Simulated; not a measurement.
# G0W0 on several functionals: SnS2 (P6_3mc)

One-shot GW is not self-consistent; how far does the start matter for SnS2 (P6_3mc)?

Calculated with an electronic-structure code; G0W0 on several functionals, plane waves, PAW.

### 1. Starting point

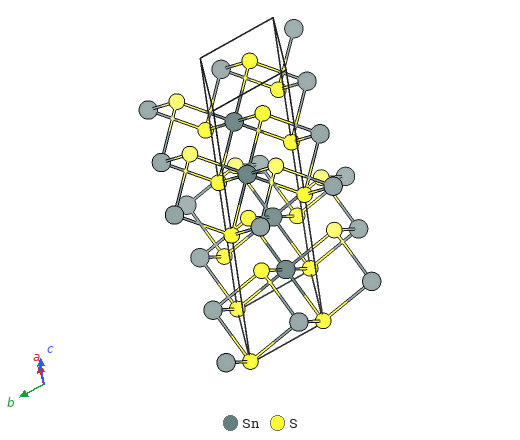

The starting structure, seen from a free direction (tin teal, sulfur yellow). 2×1×1 cells are drawn. Some periodic images of atoms are drawn too.

The cell and positions are those that the Materials Project relaxed with its own functionals (PBE, PBE+U or r2SCAN), kept fixed. This is not the form that SnS2 usually takes at ambient conditions.

### 2. G0W0 on LDA

G0W0 replaces the xc potential by the self-energy, built once from these orbitals. Only a window of levels is corrected, while the sums run over the empty bands that the input names. This step takes PAW set soft_1 files.

This step: G0W0 on LDA, plane waves, PAW; PAW set soft_1.

The input, input.yaml:

```yaml
crystal:
  lattice:
    - [3.6758468805, 0.0, 0.0]
    - [-1.8379234402, 3.1833767789, 0.0]
    - [0.0, 0.0, 12.33894862]
  atoms:
    - { symbol: Sn, position: [0.33333333, 0.66666667, 0.62501007] }
    - { symbol: Sn, position: [0.66666667, 0.33333333, 0.12501007] }
    - { symbol: S, position: [0.66666667, 0.33333333, 0.74340412] }
    - { symbol: S, position: [0.33333333, 0.66666667, 0.24340412] }
    - { symbol: S, position: [0.0, 0.0, 0.00658781] }
    - { symbol: S, position: [0.0, 0.0, 0.50658781] }
kpoints:
  mp_grid: { grid: [6, 6, 2] }
hamiltonian:
  xc: lda
  pseudopotentials: { kind: paw, paw: { folder: soft_1 }, xc_functional: pbe }
scf:
  occupations: { method: fixed }
gw:
  n_empty_bands: 497
  ecut_chi: 132
  qp_bands: [v2, c2]
  qp_kpoints: band_edges
  screening: { model: contour_deformation }
```

Run with:

```
dft run input.yaml --threads 4 --pin off --max-ram 138240MiB --backend cuda --events-out ev --progress --plain --runs-dir out --devices 1 --max-vram 26GiB
```

Numbers of over 12 decimals in the logs are rounded to 6 here.

What it wrote:

```text
GPUs: using 1 of 1 available (devices: 1).
Engine: dft, x86_64-unknown-linux-gnu
Pseudopotentials: kind: paw
Pseudopotential: Sn, paw, valence charge 14, recommended cutoff 420 eV (normal), soft_1/Sn.paw
Pseudopotential: S, paw, valence charge 6, recommended cutoff 420 eV (normal), soft_1/S.paw
Functional definition: SPW92
  exchange = slater_x
  correlation = pw_c
device memory: the entry about to start is reckoned to put 1.2 GiB on a device that reports 51.3 GiB free (of which the cap on the GPU budget leaves the run 26.0 GiB)
GPU FFT provider: cuFFT
GPU libraries: cuBLAS 13.8.2, cuFFT 12.4.0, cuSOLVER 12.3.4
Crystal: 6 atoms, lattice volume = 144.386 Å³
Basis set: ecut = 420 eV, 2837 PW (Γ)
Bands: 32, of which v1, the nominal top of the filled ones, is band 26 counted from 1 (25 counted from 0)
Symmetry: 12 space group operations
Space group: P63mc (ITA 186), of the structure as read, at distance tolerance 5.2e-5 Å
k-points: 14 of 72
Non-local potential: Sn, projectors of the file, l = 0: 2, l = 1: 2, l = 2: 2, l = 3: 1
Non-local potential: S, projectors of the file, l = 0: 2, l = 1: 2, l = 2: 1
PAW form: soft (Blöchl's): semilocal exchange-correlation on the pseudo side does not see the compensation charge
PAW frozen core: Sn, regenerated for the run's functional, and the local potential with it (the file was generated under x = pbe(κ = 0.804, μ = 0.219515), c = pbe(β = 0.066725))
PAW frozen core: S, regenerated for the run's functional, and the local potential with it (the file was generated under x = pbe(κ = 0.804, μ = 0.219515), c = pbe(β = 0.066725))
PAW one-centre angular grid: Sn, 590 points (default); XC on 64 Gauss nodes
PAW one-centre angular grid: S, 110 points (default); XC on 64 Gauss nodes
Initial density: superposition of atomic densities (chi_scale 0.1, normalization cell, long waves kept (reshape's long-wave potential 0.10 eV rms))
Initial wavefunctions: pseudopotential atomic-orbital guess
GPU buffer pool allocated for 56250 grid points (all kernels)
GPU transforms: local potential and band sums: pruned to the plane-wave sphere, on 25×25×90
Functional: x = slater, c = lda
SCF iter   1: F=—  HF=-15240.136771 eV  |F-HF|=—  |Δ(HF+E_count)|=         —  Δρ=2.89e-2  dr2=1.66e0  ethr=3.10e-3  ⟨swp⟩=4.9  Hψ=1873  notcnv=0  defer=56
preconditioner: auto → Resta (q_TF=auto, 2.301 Å⁻¹)  ε∞=3.1  [insulator: Δε(μ)=1.400 eV  Ē_g=15.520 eV  n_scr=38 (ndim 8)  ℏωp=22.3 eV  f_vac=0.025  ε∞_Penn≈3.1]
SCF iter   2: F=—  HF=-15239.693899 eV  |F-HF|=—  |Δ(HF+E_count)|=   4.43e-1  Δρ=1.45e-2  dr2=3.19e-1  ethr=3.10e-3  ⟨swp⟩=2.2  Hψ=623  notcnv=0  defer=56
SCF iter   3: F=—  HF=-15239.623108 eV  |F-HF|=—  |Δ(HF+E_count)|=   7.08e-2  Δρ=3.04e-3  dr2=1.18e-2  ethr=6.14e-4  ⟨swp⟩=2.6  Hψ=633  notcnv=0  defer=56
SCF iter   4: F=—  HF=-15239.622470 eV  |F-HF|=—  |Δ(HF+E_count)|=   6.37e-4  Δρ=9.94e-4  dr2=2.51e-3  ethr=2.28e-5  ⟨swp⟩=3.9  Hψ=1032  notcnv=0  defer=56
SCF iter   5: F=—  HF=-15239.621512 eV  |F-HF|=—  |Δ(HF+E_count)|=   9.59e-4  Δρ=3.05e-4  dr2=2.95e-4  ethr=4.82e-6  ⟨swp⟩=2.1  Hψ=793  notcnv=0  defer=56
SCF iter   6: F=—  HF=-15239.621507 eV  |F-HF|=—  |Δ(HF+E_count)|=   4.55e-6  Δρ=2.04e-4  dr2=1.45e-4  ethr=5.68e-7  ⟨swp⟩=2.7  Hψ=747  notcnv=0  defer=56
SCF iter   7: F=—  HF=-15239.621473 eV  |F-HF|=—  |Δ(HF+E_count)|=   3.40e-5  Δρ=9.73e-5  dr2=2.90e-5  ethr=2.78e-7  ⟨swp⟩=2.0  Hψ=504  notcnv=0  defer=45
SCF iter   8: F=—  HF=-15239.621466 eV  |F-HF|=—  |Δ(HF+E_count)|=   7.28e-6  Δρ=1.74e-5  dr2=1.02e-6  ethr=5.57e-8  ⟨swp⟩=2.2  Hψ=616  notcnv=0  defer=36
SCF iter   9: F=-15239.621466 eV  HF=-15239.621466 eV  |F-HF|=3.34e-8  |Δ(HF+E_count)|=   1.59e-7  Δρ=3.93e-6  dr2=4.69e-8  ethr=1.92e-10  ⟨swp⟩=11.2  Hψ=2191  notcnv=0
SCF 1 converged in 9 iterations: F = -15239.621466 eV  dr2 = 4.69e-8
  greatest PAW one-centre occupation: 0.994 electrons in one spin orbital (limit 2), on the Sn atom at site 0 (counted from 0), in its partial waves of l = 2
device memory: the entry about to start is reckoned to put 1.3 GiB (of the 1.4 GiB reckoned in all, the device holds 0.1 GiB already) on a device that reports 49.7 GiB free (of which the cap on the GPU budget leaves the run 25.9 GiB)
NSCF: frozen V_eff on 14 k-points, pencils in batches of 32, up to order 128
the band table was solved once the SCF had ended and its energy, with any forces and stress, was formed, with the checks that follow a solve (1939 applications of the Hamiltonian). They found nothing against the state; the energy, forces and stress were not computed again (output.eigenvalues in the input reference)
device memory: the entry about to start is reckoned to put 9.4 GiB on a device that reports 47.9 GiB free (of which the cap on the GPU budget leaves the run 26.0 GiB)
NSCF: frozen V_eff on 14 k-points
G₀W₀ screening: q 1/14
[... further progress lines ...]
SCF converged after 9 iterations
Free energy (F): -15239.621466 eV
Harris-Foulkes:  -15239.621466 eV  (|F-HF|=3.34e-8)
Internal energy: -15239.621466 eV  (E = F + TS)
E sigma→0 (E₀):  -15239.621466 eV
Fermi energy:    5.398143 eV
--- Per-component energies (eV) ---
  E_band       = -286.924917
  E_kinetic    = 760.997042
  E_local      = -3855.933270  (includes V_loc(G=0)·N_el)
  E_nonlocal   = 442.165475
  E_hartree    = 1777.591185
  E_xc         = -600.141735
  E_vxc        = -491.024591  (∫ρ·V_xc dr)
  E_paw        = -10762.750026  (= ΣΔE_a)
  E_vpaw       = -698.311759  (= ΣTr[D̂ρ^β])
  E_aug_tail   = 0.000556  (compensation charges beyond the density's cutoff)
  E_ewald      = -3003.013266
  E_core_change = 1.462573  (= ΣΔE_core)
  E_smearing   = -0.000000  (= −TS)
  E_closure    = -0.000000  (closes the sum)
  Σ components = -15239.621466   (vs F -15239.621466, Δ=0.00e0)
--- Band table (eV; the first three rows and the last of 14) ---
  k-point 0: bands = [... 22 lower, 5.1897, 5.2648, 5.2648, 5.3483, 7.1626, 8.1824, 8.9065, 8.9878, ... 2 higher]
  k-point 1: bands = [... 22 lower, 5.2300, 5.2300, 5.2300, 5.2300, 7.7707, 7.7707, 8.9464, 8.9464, ... 2 higher]
  k-point 2: bands = [... 22 lower, 4.3551, 5.2677, 5.3497, 5.3927, 8.1044, 8.2239, 9.7028, 10.0124, ... 2 higher]
  k-point 13: bands = [... 22 lower, 4.7233, 4.7233, 4.7249, 4.7249, 7.9310, 7.9310, 11.4106, 11.4106, ... 2 higher]
--- G₀W₀: contour deformation, 7 samples at zero and on the imaginary axis and 1 off it, 72 q-points, 497 empty bands' worth ---
  eigenvalues of the whole cell's RPA ε∞ on this k-mesh (on a slab, of 1 + 4πα/V) = 5.0823, 8.5891, 8.5891; static W/v taken at q = 0 is 0.130023
  bands read: the sum over 523 bands ends inside a degenerate multiplet in 9 slots, whose members it reads at an even weight; the widest, k=1: bands 523 to 526 (counted from 1) at 1/4 each
  gw.qp_kpoints: band_edges: 13 of 14 stored k-points solved, in 1 pass; an edge of the gap read off the rows below is read off those points alone
    valence top: of the k-points left out ik 13 came nearest to being solved in a further pass, in band 26 (counted from 1, as in the quasiparticle table): it holds the edge there only if its correction is more favourable than any solved in that band by at least 0.660 eV; those differ by 0.100 eV
    conduction bottom: of the k-points left out ik 13 came nearest to being solved in a further pass, in band 28 (counted from 1, as in the quasiparticle table): it holds the edge there only if its correction is more favourable than any solved in that band by at least 1.300 eV; those differ by 0.078 eV
    ik  band        ε_KS         Σx   Σc(E_QP)       V_xc       Z   E_QP_lin       E_QP  E_QP is
     0    25      5.2648   -18.2745     1.7298   -16.1260  0.7309     4.8423     4.8462  root
     0    26      5.3483   -18.2726     2.1293   -15.6237  0.7281     4.8228     4.8289  root
     0    27      7.1626   -11.5570    -3.4855   -15.5629  0.7783     7.6859     7.6830  root
     0    28      8.1824   -12.1808    -3.8182   -16.5601  0.7613     8.7499     8.7435  root
     1    25      5.2300   -18.2511     1.7477   -16.0839  0.7303     4.8065     4.8105  root
     1    26      5.2300   -18.2511     1.7477   -16.0839  0.7303     4.8065     4.8105  root
     1    27      7.7707   -12.1779    -3.5600   -16.2544  0.7674     8.2911     8.2872  root
     1    28      7.7707   -12.1779    -3.5600   -16.2544  0.7674     8.2911     8.2872  root
     2    25      5.3497   -18.2640     2.1138   -15.6337  0.7280     4.8272     4.8333  root
     2    26      5.3927   -18.2525     1.7183   -16.1063  0.7325     4.9613     4.9650  root
     2    27      8.1044   -11.9396    -3.7809   -16.2718  0.7546     8.6616     8.6557  root
     2    28      8.2239   -11.7501    -3.8630   -16.1721  0.7530     8.7897     8.7829  root
     3    25      5.3320   -18.1955     1.7477   -16.0180  0.7315     4.8983     4.9022  root
     3    26      5.3320   -18.1955     1.7477   -16.0180  0.7315     4.8983     4.9022  root
     3    27      8.1775   -11.8521    -3.8243   -16.2315  0.7534     8.7390     8.7326  root
     3    28      8.1775   -11.8521    -3.8243   -16.2315  0.7534     8.7390     8.7326  root
     4    25      5.2281   -18.1560     2.1204   -15.5200  0.7266     4.7061     4.7126  root
     4    26      5.2777   -18.2234     1.7889   -15.9918  0.7306     4.8309     4.8351  root
     4    27      7.1590   -10.6602    -3.5424   -14.7191  0.7669     7.6791     7.6755  root
     4    28      7.4311   -10.6788    -3.6823   -14.8873  0.7642     7.9618     7.9573  root
     5    25      5.1860   -18.1260     1.8303   -15.8504  0.7291     4.7361     4.7407  root
     5    26      5.1860   -18.1260     1.8303   -15.8504  0.7291     4.7361     4.7407  root
     5    27      7.3149   -10.7594    -3.6103   -14.8904  0.7647     7.8397     7.8356  root
     5    28      7.3149   -10.7594    -3.6103   -14.8904  0.7647     7.8397     7.8356  root
[...]
11    25      5.0894   -17.9793     2.0860   -15.3937  0.7250     4.5834     4.5898  root
    11    26      5.0894   -17.9793     2.0860   -15.3937  0.7250     4.5834     4.5898  root
    11    27      7.7112   -11.3641    -3.6807   -15.5748  0.7542     8.2461     8.2412  root
    11    28      7.7112   -11.3641    -3.6807   -15.5748  0.7542     8.2461     8.2412  root
    12    25      4.6840   -17.5584     2.2237   -14.8396  0.7170     4.1804     4.1890  root
    12    26      5.0821   -18.1017     2.0867   -15.5176  0.7243     4.5784     4.5848  root
    12    27      8.0030   -11.3323    -3.8466   -15.7305  0.7482     8.5610     8.5545  root
    12    28      8.0030   -11.3323    -3.8466   -15.7305  0.7482     8.5610     8.5545  root
```

Elapsed: 30 s, on 1 × NVIDIA H100 80GB HBM3 (shared by 3 runs) with 4 threads of AMD EPYC 7R13 (Zen 3), shared host; peak memory 2 GiB; 47 s of CPU time.

Reading the cycles: dr2 is the Hartree energy of the density residual (eV), the measure of convergence; HF is the Harris–Foulkes estimate of the energy, which meets the free energy F at convergence.

This step gave:

| Item | Value |
| --- | --- |
| bands summed | 523 |
| RPA ε∞ on this mesh (eigenvalues) | 5.082, 8.589, 8.589 |
| plane waves in the screening matrix | 497 |
| q-points in the mesh | 72 |
| G0W0 gap on the mesh | 2.150 eV |
| k of the valence top | 0, 0.1667, 0 |
| k of the conduction bottom | 0, -0.5, 0 |
| starting gap on the mesh | 1.229 eV |
| Z at the valence top | 0.7325 |
| Z at the conduction bottom | 0.7707 |
| least direct G0W0 gap on the computed points | 2.373 eV |

The gap on the mesh goes from 1.23 eV to 2.15 eV, a correction of +0.92 eV. Between the two edge states, bare exchange in place of the xc potential would open the gap by 6.00 eV, and correlation takes back 5.09 eV.

(Continued in part 2 of 2.)

[Paths, hosts, dates, memory and timing lines, banners, echoed tables and standing remarks are left out of the program output.]

[Logs are printed without paths, hosts, clocks, repeated set-up lines and the standing remarks that a program may print on its own settings, such as how far it seeks lower states.]

[Runs of the session that timed out or met a known fault of the program may be left out.]

[Cells called generated may have been cut or substituted from an entry of the Crystallography Open Database or the Materials Project.]

[Hosts, paths, dates, database ids (printed as entryN), source tags and the programs' standing remarks are cut or masked in the printed files.]
